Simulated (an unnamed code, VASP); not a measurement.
# SiC (Moissanite 3C) in two plane-wave programs, part 2 of 2

One calculation is typed for both programs; each brings its own data sets and cutoff. How far apart do they land?

VASP 6.6.1 and the unnamed code.

So far. Step 2 (VASP: single point, LDA): The run ends at a pressure of -4.02 GPa. Step 3 (unnamed code: single point, LDA): The run ends at a pressure of -4.42 GPa.

### Step 6. VASP: band structure, LDA

Level of this step: LDA; plane waves and PAW (Si, C) (VASP).

The same cell, functional (in two slightly different forms), mesh and smearing now go to VASP, with its own data sets and cutoff.

File INCAR:

```
SYSTEM = SiC
PREC = Accurate
ENCUT = 520
EDIFF = 1E-06
NELM = 100
ISMEAR = -1
SIGMA = 0.05
LREAL = .FALSE.
ALGO = Normal
GGA = CA
NBANDS = 16
LORBIT = 11
LWAVE = .FALSE.
LCHARG = .FALSE.
KPAR = 2
```

File POSCAR:

```
SiC
1.0
    0.0000000000      2.1790000000      2.1790000000
    2.1790000000      0.0000000000      2.1790000000
    2.1790000000      2.1790000000      0.0000000000
Si C
1 1
Direct
    0.0229970000     -0.0244710000     -0.0028050000
    0.2830530000      0.2450000000      0.2419040000
```

File KPOINTS:

```
Automatic mesh
0
Gamma
9 9 9
0 0 0
```

File KPOINTS_OPT:

```
Line mode
16
Line-mode
Reciprocal
  0.00000000   0.00000000   0.00000000 GAMMA
  0.50000000   0.00000000   0.50000000 X

  0.50000000   0.00000000   0.50000000 X
  0.50000000   0.25000000   0.75000000 W

  0.50000000   0.25000000   0.75000000 W
  0.37500000   0.37500000   0.75000000 K

  0.37500000   0.37500000   0.75000000 K
  0.00000000   0.00000000   0.00000000 GAMMA

  0.00000000   0.00000000   0.00000000 GAMMA
  0.50000000   0.50000000   0.50000000 L

  0.50000000   0.50000000   0.50000000 L
  0.62500000   0.25000000   0.62500000 U

  0.62500000   0.25000000   0.62500000 U
  0.50000000   0.25000000   0.75000000 W

  0.50000000   0.25000000   0.75000000 W
  0.50000000   0.50000000   0.50000000 L

  0.50000000   0.50000000   0.50000000 L
  0.37500000   0.37500000   0.75000000 K

  0.62500000   0.25000000   0.62500000 U
  0.50000000   0.00000000   0.50000000 X
```

Potentials, in the order of the species: Si and C (LDA family, release 64).

Launch:

```console
$ mpirun -np 2 vasp_std
```

Numbers of over 12 decimals in the logs are rounded to 6 here.

Log:

```text
[... set-up lines as in an earlier step ...]
 entering main loop
       N       E                     dE             d eps       ncg     rms          rms(c)
DAV:   1     0.176138475971E+01    0.17614E+01   -0.37159E+03 12096   0.422E+02
DAV:   2    -0.181739847040E+02   -0.19935E+02   -0.19155E+02 15904   0.938E+01
DAV:   3    -0.186409400485E+02   -0.46696E+00   -0.46655E+00 13880   0.108E+01
DAV:   4    -0.186420943689E+02   -0.11543E-02   -0.11543E-02 15624   0.708E-01
[...]
DAV:   9    -0.165900825841E+02    0.61658E-03   -0.30495E-03 15296   0.219E-01    0.871E-02
DAV:  10    -0.165900924050E+02   -0.98209E-05   -0.12832E-04 13744   0.558E-02    0.342E-02
DAV:  11    -0.165900931940E+02   -0.78899E-06   -0.18929E-06 15776   0.680E-03
   1 F= -.16590093E+02 E0= -.16590093E+02  d E =-.166333E-06
 Start KPOINTS_OPT (optional k-point list driver)
k-point batch [1-160\160]
       N       E                     dE             ncg
DAV:   1     0.792056271892E+04   -0.44957E+05     5264
DAV:   2     0.490521704222E+04   -0.30153E+04     6848
DAV:   3     0.483678994774E+04   -0.68427E+02     6544
DAV:   4     0.483663377456E+04   -0.15617E+00     6600
DAV:   5     0.483663332118E+04   -0.45339E-03     6480
DAV:   6     0.483663331943E+04   -0.17441E-05     5920
DAV:   7     0.483663331938E+04   -0.50076E-07     5272
```

Hardware: 2 MPI ranks of Intel Xeon Platinum 8559C (Emerald Rapids), shared host.

Parts of OUTCAR (step 6):

```text
  Total       -0.4262590     -0.4064311     -0.4987862     -0.4843097     -0.2156580     -0.0061421
  in kB      -33.0052105    -31.4699353    -38.6209822    -37.5000726    -16.6983864     -0.4755788
  external PRESSURE =     -34.3653760 kB  Pullay stress =       0.0000000 kB

 POSITION                                       TOTAL-FORCE (eV/Angst)
 -----------------------------------------------------------------------------------
      4.29857      2.22300      2.17579         0.542409      0.064106      1.185820
      1.06096      1.14388      1.15063        -0.542409     -0.064106     -1.185820
 -----------------------------------------------------------------------------------
    total drift:                                0.000299      0.000033      0.000589

  FREE ENERGIE OF THE ION-ELECTRON SYSTEM (eV)
  ---------------------------------------------------
  free  energy   TOTEN  =       -16.5900931940 eV

  energy  without entropy=      -16.5900930277  energy(sigma->0) =      -16.59009311

[... 1 part as in an earlier step ...]

[... 2 further parts left out ...]
[key lines of the parts left out:]
E-fermi :   8.9113
```

The run ends at a pressure of -3.44 GPa, with forces up to 1.3 eV/Å.

### Step 7. Comparison

Both answers:

```
                     quantity  unnamed  VASP  difference
               pressure (GPa)   -3.83  -3.44       -0.40
gap over the path points (eV)   0.958  0.946      +0.013
```

Forces (eV/Å; atoms numbered as in POSCAR):

```
atom         unnamed x, y, z            VASP x, y, z
 Si1     0.542, 0.063, 1.185     0.542, 0.064, 1.186
  C2  -0.542, -0.063, -1.185  -0.542, -0.064, -1.186
```

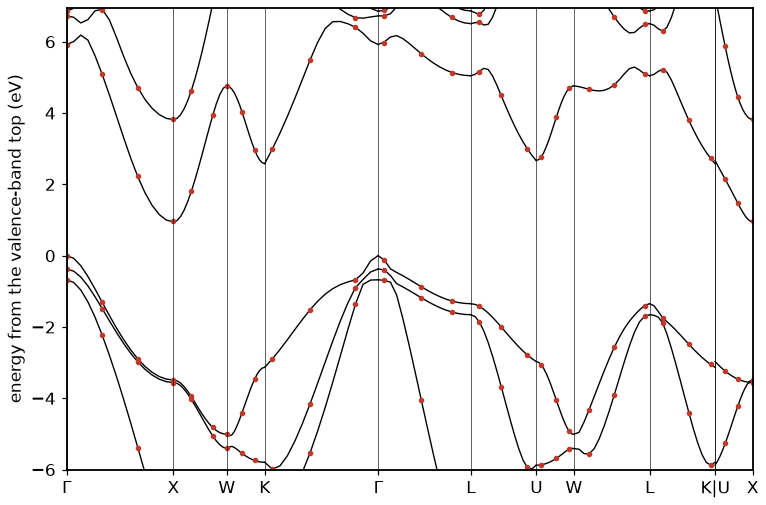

Bands from VASP (lines) and levels from the unnamed code (dots). Dots without a line are higher empty bands that the VASP plot leaves out.

Levels at points of the path, from each program's valence-band top (eV; 3 filled, then empty):

```
k (reciprocal lattice)                            unnamed                               VASP
     0.000 0.000 0.000    -0.68 -0.38 0.00 5.90 6.73 6.86    -0.68 -0.38 0.00 5.92 6.72 6.85
     0.167 0.000 0.167   -2.23 -1.49 -1.31 5.09 6.89 8.55   -2.23 -1.49 -1.31 5.08 6.91 8.55
     0.333 0.000 0.333  -5.39 -2.98 -2.89 2.22 4.71 11.59  -5.38 -2.98 -2.90 2.21 4.71 11.59
     0.500 0.000 0.500  -8.18 -3.56 -3.49 0.96 3.82 13.48  -8.17 -3.56 -3.49 0.95 3.81 13.48
     0.500 0.083 0.583  -8.03 -4.03 -3.95 1.81 4.63 12.47  -8.03 -4.03 -3.95 1.80 4.62 12.48
     0.500 0.183 0.683   -7.58 -5.05 -4.81 3.93 7.06 9.97   -7.57 -5.05 -4.82 3.92 7.06 9.97
     0.500 0.250 0.750   -7.38 -5.41 -5.00 4.77 8.88 9.02   -7.37 -5.41 -5.01 4.76 8.89 9.02
     0.450 0.300 0.750   -7.41 -5.54 -4.40 4.04 7.87 9.70   -7.40 -5.54 -4.41 4.03 7.87 9.70
     0.408 0.342 0.750  -7.52 -5.74 -3.46 2.97 7.52 10.73  -7.51 -5.75 -3.46 2.96 7.52 10.73
     0.350 0.350 0.700  -7.36 -5.98 -2.90 2.99 8.43 10.84  -7.35 -5.99 -2.90 2.99 8.44 10.84
```

The forces differ by 0.6 meV/Å r.m.s., which is 0.1 % of the r.m.s. force of 0.75 eV/Å (both taken over all components). Among the levels compared (up to four filled and three empty ones at each point), filled levels agree within 8 meV and empty ones within 24 meV. The unnamed code's pressure holds a Pulay correction of 0.39 GPa; VASP's holds none.

### Step 8. What came out

| Property | Result |
| --- | --- |
| difference in gap on the k mesh (single point, LDA) | 0.013 eV |
| difference in gap over the path points (band structure, LDA) | 0.013 eV |

**Reading.** The difference in gap on the k mesh is 0.013 eV (single point, LDA), within the 0.08 eV picked in this series as the mark of a large difference. Differences of this kind measure data sets and numerical settings, not the functional's error against experiment.

[Lines on the potential files, build, host, timing and source positions are cut from VASP's logs without a mark.]

[Logs are printed without paths, hosts, clocks, repeated set-up lines and the standing remarks that a program may print on its own settings, such as how far it seeks lower states.]

[Hosts, paths, dates, database ids (printed as entryN), source tags and the programs' standing remarks are cut or masked in the printed files.]
